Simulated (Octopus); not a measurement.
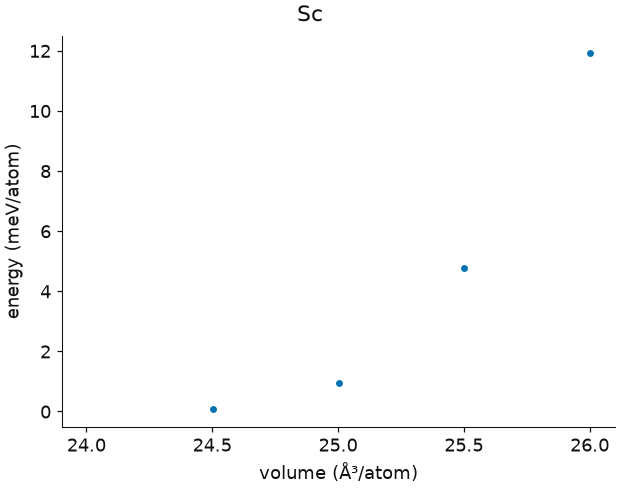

Plotted: energy against volume for Sc, space group P6_3/mmc (No. 194).

Cell as given: a = 3.309 Å, b = 3.309 Å, c = 5.273 Å, α = 90.00°, β = 90.00°, γ = 120.00°; 2 atoms.

Method: DFT on a real-space grid with pseudopotentials, no spin polarisation; energies at scaled volumes of the given cell, shape and fractions fixed, counted from the fit's minimum, third-order Birch-Murnaghan fit (Octopus 16.4). Level: PBE.

k mesh 9×9×5; occupations Fermi–Dirac; smearing width 0.05 eV; potentials pseudodojo_pbe; program settings grid points 26,26,41.

The point at volume 24.00 Å³/atom is left out of the plot. What does the calculation give there?

| volume (Å³/atom) | energy (meV/atom) |
| --- | --- |
| 24.00 | 3.01 |

Note: shape and atomic fractions are frozen while scaling, which makes layered, chain and framework solids too stiff.

Cost: 6 timed runs behind this (PBE equation of state; inputs of 2 atoms) needed 9.2 to 48 min of wall time each (median 9.7 min), on one thread of Arm Neoverse V2. The hosts were shared with other jobs, which can slow a run.
